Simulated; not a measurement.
# Run report: Ga8As8CO, single-point calculation (part 1 of 3)

- system: Ga8As8CO (slab, 18 atoms in the cell)
- method: DFT, PBE, dispersion d3bj, plane waves, PAW, PAW set soft_1, Ueff = 20 eV on O p, no spin polarisation

The structure derives from an entry of the Crystallography Open Database. Some settings of this run were made unusual or wrong on purpose. Figures and captions count atoms from 1; the log counts them from 0 in places.

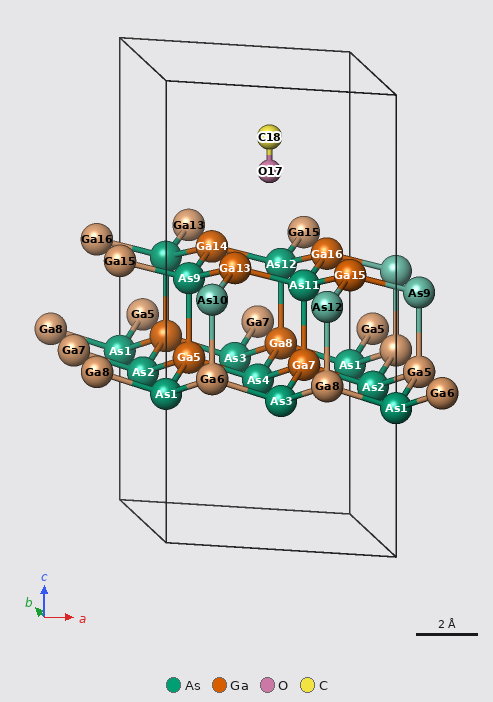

The structure as given in the input (ball-and-stick view of the cell of the calculation, with the vacuum cut short, seen slightly off an axis; neighbours outside the cell are drawn fainter; atoms are numbered from 1 in the order of the input). An atom can appear more than once, as a periodic image.

## Input file
```yaml
crystal:
  lattice:
    - [8.027406224, 0.0, 0.0]
    - [-4.013703112, 6.9519377164, 0.0]
    - [0.0, 0.0, 23.0911958249]
  atoms:
    - { symbol: As, position: [0.0, 0.0, 0.1732261954] }
    - { symbol: As, position: [0.0, 0.5, 0.1732261954] }
    - { symbol: As, position: [0.5, 0.0, 0.1732261954] }
    - { symbol: As, position: [0.5, 0.5, 0.1732261954] }
    - { symbol: Ga, position: [0.1666666667, 0.3333333333, 0.2087069788] }
    - { symbol: Ga, position: [0.1666666667, 0.8333333333, 0.2087069788] }
    - { symbol: Ga, position: [0.6666666667, 0.3333333333, 0.2087069788] }
    - { symbol: Ga, position: [0.6666666667, 0.8333333333, 0.2087069788] }
    - { symbol: As, position: [0.1666666667, 0.3333333333, 0.3238233816] }
    - { symbol: As, position: [0.1666666667, 0.8333333333, 0.3238233816] }
    - { symbol: As, position: [0.6666666667, 0.3333333333, 0.3238233816] }
    - { symbol: As, position: [0.6666666667, 0.8333333333, 0.3238233816] }
    - { symbol: Ga, position: [0.3333333333, 0.1666666667, 0.3525670947] }
    - { symbol: Ga, position: [0.3333333333, 0.6666666667, 0.3525670947] }
    - { symbol: Ga, position: [0.8333333333, 0.1666666667, 0.3525670947] }
    - { symbol: Ga, position: [0.8333333333, 0.6666666667, 0.3525670947] }
    - { symbol: O, position: [0.5, 0.25, 0.491148051] }
    - { symbol: C, position: [0.5, 0.25, 0.5409505822] }
basis:
  ecutwfc: 420
kpoints:
  mp_grid: { grid: [6, 6, 1] }
hamiltonian:
  xc: pbe
  pseudopotentials: { kind: paw, paw: { folder: soft_1 } }
  dispersion: d3bj
  hubbard: { sites: [{ species: O, l: p, u_eff: 20.0 }] }
scf:
  occupations: { method: gaussian, width: 0.05 }
  max_iter: 80
output:
  forces: true
  eigenvalues: true
efield:
  axis: 3
  dipole_correction: true
  ramp_width: 0.04
```

Run on 4 threads of Arm Neoverse V2, 24 GiB of memory available, shared host.

Run as:
```bash
dft run input.yaml --threads 4 --pin off --max-ram 12288MiB --backend cpu --events-out ev --progress --plain --runs-dir out
```

## What the program printed
```
As: projections on atomic orbitals take those of the free atom [Ar] 3d10 4s2 4p3, of charge +0.00 (hamiltonian.pseudopotentials.projection_atoms); the dataset's partial waves leave at most 1.8e-6 of an orbital's norm unspanned inside its sphere
Ga: projections on atomic orbitals take those of the free atom [Ar] 3d10 4s2 4p1, of charge +0.00 (hamiltonian.pseudopotentials.projection_atoms); the dataset's partial waves leave at most 1.0e-6 of an orbital's norm unspanned inside its sphere
O: projections on atomic orbitals take those of the free atom [He] 2s2 2p4, of charge +0.00 (hamiltonian.pseudopotentials.projection_atoms); the dataset's partial waves leave at most 1.9e-8 of an orbital's norm unspanned inside its sphere
C: projections on atomic orbitals take those of the free atom [He] 2s2 2p2, of charge +0.00 (hamiltonian.pseudopotentials.projection_atoms); the dataset's partial waves leave at most 3.5e-9 of an orbital's norm unspanned inside its sphere
Engine: dft, aarch64-unknown-linux-gnu
Pseudopotentials: kind: paw
Pseudopotential: As, paw, valence charge 15, recommended cutoff 420 eV (normal), [file]
Pseudopotential: Ga, paw, valence charge 13, recommended cutoff 420 eV (normal), [file]
Pseudopotential: O, paw, valence charge 6, recommended cutoff 420 eV (normal), [file]
Pseudopotential: C, paw, valence charge 4, recommended cutoff 420 eV (normal), [file]
Functional definition: PBE
  parameter kappa = 0.804
  parameter beta = 0.06672455060314922
  exchange = pbe_x(kappa = kappa, mu = beta*pi^2/3)
  correlation = pbe_c(beta = beta)
Crystal: 18 atoms, lattice volume = 1288.628 Å³
Basis set: ecut = 420 eV, 25247 PW (Γ), exchange–correlation on 108×108×320 points (8 copies of the dense FFT grid, shifted against one another)
Bands: 141, of which v1, the nominal top of the filled ones, is band 117 counted from 1 (116 counted from 0)
Symmetry: 2 space group operations
Space group: Cm (ITA 8), of the structure as read, at distance tolerance 1.1e-4 Å
k-points: 13 of 36 (time reversal used)
Non-local potential: As, projectors of the file, l = 0: 2, l = 1: 2, l = 2: 3, l = 3: 1
Non-local potential: Ga, projectors of the file, l = 0: 2, l = 1: 2, l = 2: 3, l = 3: 1
Non-local potential: O, projectors of the file, l = 0: 2, l = 1: 2, l = 2: 1
Non-local potential: C, projectors of the file, l = 0: 2, l = 1: 2, l = 2: 1
PAW form: soft (Blöchl's): semilocal exchange-correlation on the pseudo side does not see the compensation charge
PAW one-centre angular grid: As, 590 points (default); XC on 64 Gauss nodes
PAW one-centre angular grid: Ga, 590 points (default); XC on 64 Gauss nodes
PAW one-centre angular grid: O, 110 points (default); XC on 64 Gauss nodes
PAW one-centre angular grid: C, 110 points (default); XC on 64 Gauss nodes
Initial wavefunctions: pseudopotential atomic-orbital guess
Functional: x = pbe(κ = 0.804, μ = 0.2195149727645171), c = pbe(β = 0.06672455060314922)
```

Timing: the run behind this (18 atoms in its input) took 3.1 min of wall time on 4 threads of Arm Neoverse V2. The machine was shared, so the time is rough. The program was a development build.
